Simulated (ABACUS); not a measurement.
**TmN: single-point calculation at one volume of an equation of state (part 1 of 2)**

TmN (2 atoms in the cell), computed with Kohn-Sham DFT of a periodic cell, PBE, PseudoDojo NC SR 0.4.1 PBE standard, lanthanides 3+ (f in core), spin-polarised (ABACUS 3.10.1).

The structure derives from an entry of the Crystallography Open Database. It belongs to a series of runs on one base structure; here: volume scaled by 1.02.

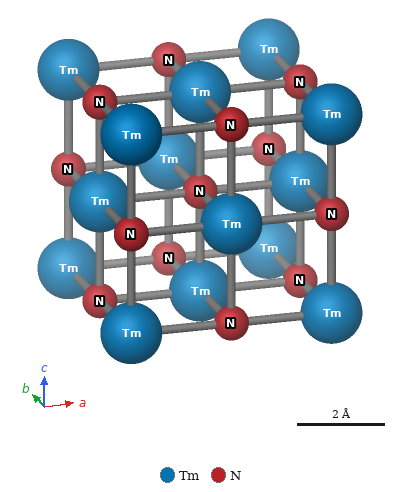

Figure 1. The input geometry (ball-and-stick view of the cell 4 times as large as that of the calculation, set on its symmetry axes, seen at an oblique angle). Near neighbours in the crystal (not all of them lie inside the picture): Tm has 6 N at 2.42 Å; N has 6 Tm at 2.42 Å.

The input:
```
INPUT_PARAMETERS
suffix              TmN
calculation         scf
basis_type          pw
pseudo_dir          ./
symmetry            1
dft_functional      pbe
ecutwfc             84
pseudo_rcut         10
nspin               2
nbands              12
ks_solver           dav
smearing_method     fd
smearing_sigma      0.00367493
scf_thr             1e-08
scf_nmax            100
mixing_type         broyden
mixing_beta         0.4
cal_force           1
cal_stress          1
kpar                4
```

File STRU:
```
ATOMIC_SPECIES
Tm 168.9342 Tm.upf
N 14.0070 N.upf

LATTICE_CONSTANT
1.8897261246

LATTICE_VECTORS
0.0000000000 2.4204243051 2.4204243051
2.4204243051 0.0000000000 2.4204243051
2.4204243051 2.4204243051 0.0000000000

ATOMIC_POSITIONS
Direct

Tm
0.0
1
0.0000000000 0.0000000000 0.0000000000 1 1 1 mag 0

N
0.0
1
0.5000000000 0.5000000000 0.5000000000 1 1 1 mag 0
```

File KPT:
```
K_POINTS
0
Gamma
10 10 10 0 0 0
```

Run on 4 threads of Intel Xeon @ 2.50GHz (Skylake/Cascade Lake), 16 GiB of memory available, shared host.

Command:
```bash
OMP_NUM_THREADS=1 mpirun -np 4 abacus > log
```

Output:
```
ABACUS v3.10.1

               Atomic-orbital Based Ab-initio Computation at UStc

 ------------------------------------------------------------------------------------

 READING GENERAL INFORMATION
                           global_out_dir = OUT.TmN/
                           global_in_card = INPUT
                               pseudo_dir = ./
                              orbital_dir =
                                    DSIZE = 4
                                    GSIZE = 1

 READING UNITCELL INFORMATION
                                    ntype = 2
                  lattice constant (Bohr) = 1.88973
              lattice constant (Angstrom) = 1

 READING ATOM TYPE 1
                               atom label = Tm
                      L=0, number of zeta = 1
                      L=1, number of zeta = 1
                      L=2, number of zeta = 1
             number of atom for this type = 1
               magnetization of element 1 = 0

 READING ATOM TYPE 2
                               atom label = N
                      L=0, number of zeta = 1
                      L=1, number of zeta = 1
                      L=2, number of zeta = 1
             number of atom for this type = 1
               magnetization of element 2 = 0
          Autoset magnetism for this atom = 1
          Autoset magnetism for this atom = 1

                        TOTAL ATOM NUMBER = 2
DIRECT COORDINATES
    atom                   x                   y                   z     mag                  vx                  vy                  vz
taud_Tm1            0.0000000000        0.0000000000        0.0000000000  1.0000        0.0000000000        0.0000000000        0.0000000000
taud_N1            0.5000000000        0.5000000000        0.5000000000  1.0000        0.0000000000        0.0000000000        0.0000000000

                          Volume (Bohr^3) = 191.382
                             Volume (A^3) = 28.3599

 Lattice vectors: (Cartesian coordinate: in unit of a_0)
                   +0            +2.42042            +2.42042
             +2.42042                  +0            +2.42042
             +2.42042            +2.42042                  +0
 Reciprocal vectors: (Cartesian coordinate: in unit of 2 pi/a_0)
            -0.206575           +0.206575           +0.206575
            +0.206575           -0.206575           +0.206575
            +0.206575           +0.206575           -0.206575
 The esolver type has been set to : ksdft_pw

                PAO radial cut off (Bohr) = 10

 Read in pseudopotential file is Tm.upf
                     pseudopotential type = NC
          exchange-correlation functional = PBE
                 nonlocal core correction = 1
                        valence electrons = 11
                                     lmax = 3
                           number of zeta = 4
                     number of projectors = 7
                           L of projector = 0
                           L of projector = 0
                           L of projector = 1
                           L of projector = 1
                           L of projector = 2
                           L of projector = 2
                           L of projector = 3
                PAO radial cut off (Bohr) = 10

 Read in pseudopotential file is N.upf
                     pseudopotential type = NC
          exchange-correlation functional = PBE
                 nonlocal core correction = 1
                        valence electrons = 5
                                     lmax = 1
                           number of zeta = 2
                     number of projectors = 4
                           L of projector = 0
                           L of projector = 0
                           L of projector = 1
                           L of projector = 1
     initial pseudo atomic orbital number = 14
 The readin total magnetization is 2

 SETUP THE ELECTRONS NUMBER
            electron number of element Tm = 11
      total electron number of element Tm = 11
             electron number of element N = 5
       total electron number of element N = 5
            AUTOSET number of electrons:  = 16
                           occupied bands = 8
                                   NBANDS = 12
                                   NLOCAL = 18

 SETUP THE PLANE WAVE BASIS
 energy cutoff for charge/potential (unit:Ry) = 336
            fft grid for charge/potential = [ 40, 40, 40 ]
                        fft grid division = [ 1, 1, 1 ]
        big fft grid for charge/potential = [ 40, 40, 40 ]
                                     nbxx = 64000
                                     nrxx = 64000

 SETUP PLANE WAVES FOR CHARGE/POTENTIAL
                    number of plane waves = 19891
                         number of sticks = 955

 PARALLEL PW FOR CHARGE/POTENTIAL
     PROC   COLUMNS(POT)             PW
        1            955          19891
 --------------- sum -------------------
        1            955          19891
                            number of |g| = 240
                                  max |g| = 30.3834
                                  min |g| = 0

----------- Double Check Mixing Parameters Begin ------------
mixing_type: broyden
mixing_beta: 0.4
mixing_gg0: 1
mixing_gg0_min: 0.1
mixing_beta_mag: 1.6
mixing_gg0_mag: 0
mixing_ndim: 8
----------- Double Check Mixing Parameters End ------------

 LATTICE VECTORS: (CARTESIAN COORDINATE: IN UNIT OF A0)
                   +0            +2.42042            +2.42042
             +2.42042                  +0            +2.42042
             +2.42042            +2.42042                  +0
                       right hand lattice = 1
                                   NORM_A = 3.423
                                   NORM_B = 3.423
                                   NORM_C = 3.423
                           ALPHA (DEGREE) = 60
                           BETA  (DEGREE) = 60
                           GAMMA (DEGREE) = 60

 The lattice vectors have been changed (STRU_SIMPLE.cif)

(for optimal symmetric configuration:)
                             BRAVAIS TYPE = 3
                     BRAVAIS LATTICE NAME = 03. Cubic F (face-centered)
                                    ibrav = 3
                                    IBRAV = 3
                                  BRAVAIS = FACE CENTERED CUBIC
                       LATTICE CONSTANT A = 4.84085
Original cell was already a primitive cell.
                        ROTATION MATRICES = 48
              PURE POINT GROUP OPERATIONS = 48
                   SPACE GROUP OPERATIONS = 48
                              POINT GROUP = O_h
               POINT GROUP IN SPACE GROUP = O_h

 SETUP K-POINTS
                                    nspin = 2
                   Input type of k points = Monkhorst-Pack(Gamma)
                                   nkstot = 1000
                       right hand lattice = 1
(for reciprocal lattice: )
                             BRAVAIS TYPE = 2
                     BRAVAIS LATTICE NAME = 02. Cubic I (body-centered)
                                    ibrav = 2
                       right hand lattice = 1
(for k-lattice: )
                             BRAVAIS TYPE = 2
                     BRAVAIS LATTICE NAME = 02. Cubic I (body-centered)
                                    ibrav = 2
                       right hand lattice = 1
                        ROTATION MATRICES = 48
                               nkstot_ibz = 47
K-POINTS REDUCTION ACCORDING TO SYMMETRY
     IBZ    DIRECT_X    DIRECT_Y    DIRECT_Z  WEIGHT  ibz2bz
       1  0.00000000  0.00000000  0.00000000  0.0010       0
       2  0.10000000  0.10000000  0.10000000  0.0080       1
       3  0.20000000  0.20000000  0.20000000  0.0080       2
       4  0.30000000  0.30000000  0.30000000  0.0080       3
       5  0.40000000  0.40000000  0.40000000  0.0080       4
       6  0.50000000  0.50000000  0.50000000  0.0040       5
       7  0.10000000  0.10000000  0.00000000  0.0060      11
       8  0.20000000  0.20000000  0.10000000  0.0240      12
       9  0.30000000  0.30000000  0.20000000  0.0240      13
      10  0.40000000  0.40000000  0.30000000  0.0240      14
      11  0.50000000  0.50000000  0.40000000  0.0240      15
      12  0.50000000  0.40000000  0.40000000  0.0240      16
      13  0.40000000  0.30000000  0.30000000  0.0240      17
      14  0.30000000  0.20000000  0.20000000  0.0240      18
      15  0.10000000  0.10000000  0.20000000  0.0120      19
      16  0.20000000  0.20000000  0.00000000  0.0060      22
      17  0.30000000  0.30000000  0.10000000  0.0240      23
      18  0.40000000  0.40000000  0.20000000  0.0240      24
      19  0.50000000  0.50000000  0.30000000  0.0240      25
      20 -0.40000000  0.40000000  0.40000000  0.0240      26
      21  0.50000000  0.30000000  0.30000000  0.0240      27
      22  0.40000000  0.20000000  0.20000000  0.0120      28
      23  0.30000000  0.30000000  0.00000000  0.0060      33
      24  0.40000000  0.40000000  0.10000000  0.0240      34
      25  0.50000000  0.50000000  0.20000000  0.0240      35
      26 -0.30000000  0.40000000  0.40000000  0.0240      36
      27 -0.40000000  0.30000000  0.30000000  0.0120      37
      28  0.40000000  0.40000000  0.00000000  0.0060      44
      29  0.50000000  0.50000000  0.10000000  0.0240      45
      30 -0.20000000  0.40000000  0.40000000  0.0120      46
[... 17 further k points ...]

                               nkstot now = 47
[... K-POINTS DIRECT COORDINATES: 47 rows ...]

           k-point number in this process = 12
       minimum distributed K point number = 11
[... stars of the k points ...]
                             nks(nspin=2) = 24
                          nkstot(nspin=2) = 94

[... K-POINTS CARTESIAN COORDINATES: 24 rows ...]

[... K-POINTS DIRECT COORDINATES: 24 rows ...]

 SETUP PLANE WAVES FOR WAVE FUNCTIONS
     energy cutoff for wavefunc (unit:Ry) = 84
              fft grid for wave functions = [ 40, 40, 40 ]
                    number of plane waves = 2975
                         number of sticks = 271

 PARALLEL PW FOR WAVE FUNCTIONS
     PROC   COLUMNS(POT)             PW
        1            271           2975
 --------------- sum -------------------
        1            271           2975

 SETUP NONLOCAL PSEUDOPOTENTIALS IN PLANE WAVE BASIS
 Tm non-local projectors:
 projector 1 L=0
 projector 2 L=0
 projector 3 L=1
 projector 4 L=1
 projector 5 L=2
 projector 6 L=2
 projector 7 L=3
 N non-local projectors:
 projector 1 L=0
 projector 2 L=0
 projector 3 L=1
 projector 4 L=1
      TOTAL NUMBER OF NONLOCAL PROJECTORS = 33

 Init Non-Local PseudoPotential table :
 Init Non-Local-Pseudopotential done.

                                     npwx = 2520

 Make real space PAO into reciprocal space.
       max mesh points in Pseudopotential = 1001
     dq(describe PAO in reciprocal space) = 0.01
                                    max q = 1104

 number of pseudo atomic orbitals for Tm is 4
WARNING: norm of atomic wavefunction # 3 of atomic type Tm is 0.999076, renormalized
WARNING: norm of atomic wavefunction # 4 of atomic type Tm is 0.999486, renormalized

 number of pseudo atomic orbitals for N is 2
WARNING: norm of atomic wavefunction # 2 of atomic type N is 0.999999, renormalized

 -------------------------------------------
 SELF-CONSISTENT
 -------------------------------------------
                                 init_chg = atomic

 PW ALGORITHM --------------- ION=   1  ELEC=   1--------------------------------
          total magnetism (Bohr mag/cell) = 0.00399696
       absolute magnetism (Bohr mag/cell) = 0.225952
                        nelec for spin up = 8.002
                      nelec for spin down = 7.998

 Density error is 0.690828046398
                          Error Threshold = 0.01
----------------------------------------------------------
     Energy           Rydberg                 eV
----------------------------------------------------------
 E_KohnSham     -112.5720652927      -1531.6215236082
 E_Harris       -111.6384597634      -1518.9191687265
 E_Fermi        0.9232266499         12.5611429834
----------------------------------------------------------

 PW ALGORITHM --------------- ION=   1  ELEC=   2--------------------------------
          total magnetism (Bohr mag/cell) = -0.0146329348339
       absolute magnetism (Bohr mag/cell) = 0.0205523427623
                        nelec for spin up = 7.99268353258
                      nelec for spin down = 8.00731646742

 Density error is 0.0509924110776
                          Error Threshold = 0.00431767528999
----------------------------------------------------------
     Energy           Rydberg                 eV
----------------------------------------------------------
 E_KohnSham     -112.7282538034      -1533.7465773162
 E_Harris       -113.0493260773      -1538.1149897109
 E_Fermi        0.9323564590         12.6853604095
----------------------------------------------------------
```

The PBE equation of state behind this (2 atoms in its input) took 39 s of wall time on 4 MPI ranks of Intel Xeon Platinum 8259CL (Skylake/Cascade Lake). The machine was shared, so the time is rough.
